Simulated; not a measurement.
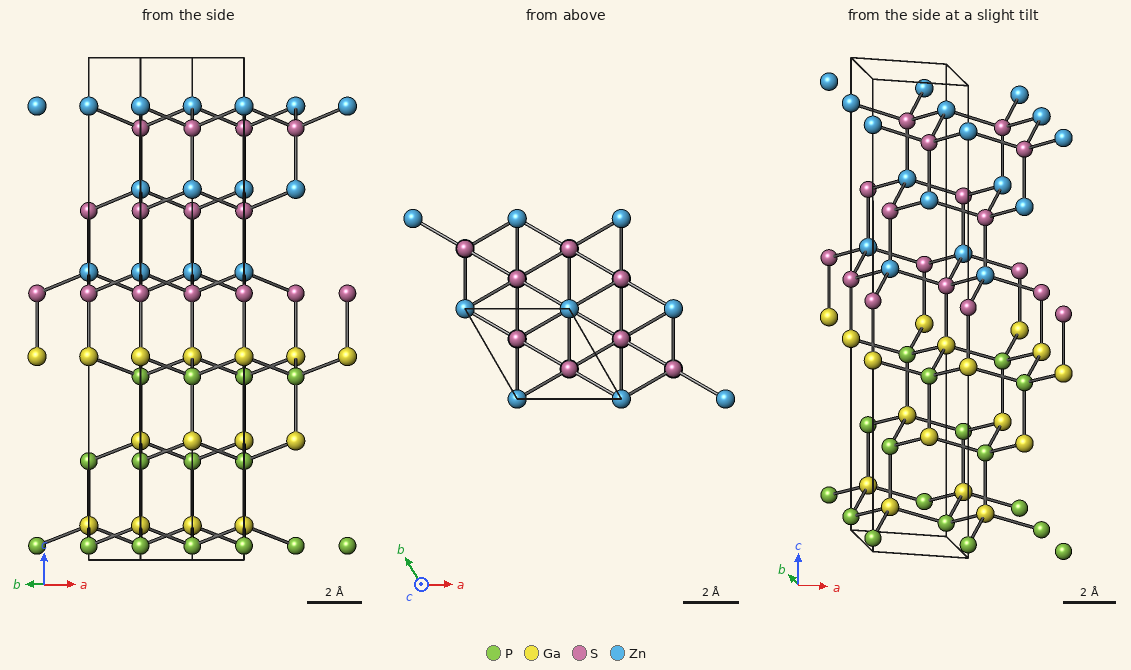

A ball-and-stick picture of a periodic stack of two materials, seen from the side, from above and from the side at a slight tilt; the box is the simulation cell in a reduced setting, and 2×2 cells are drawn in the plane (a layer on the cell's face shows at both ends).

### Describe the two parts of the stack.

GaP (1 1 1) (F-43m, 6 atoms) and ZnS (1 1 1) (F-43m, 6 atoms).

### Give the in-plane cell and the period of the stack.

The in-plane vectors are 3.85 and 3.85 Å long, those of GaP, to which ZnS is strained; the stack repeats after 18.7 Å.

The atoms and the stacking vector were relaxed with the program, DFT PBEsol, scalar-relativistic, plane waves, PAW, the in-plane cell held. The two parents, named as they started, are listed structures, not always the stable forms, and thin layers can change their stacking on relaxation.

Run time: the PBEsol cell relaxation behind this (12 atoms in its input) took 7.1 min on one thread (processor not recorded). The program was a development build.
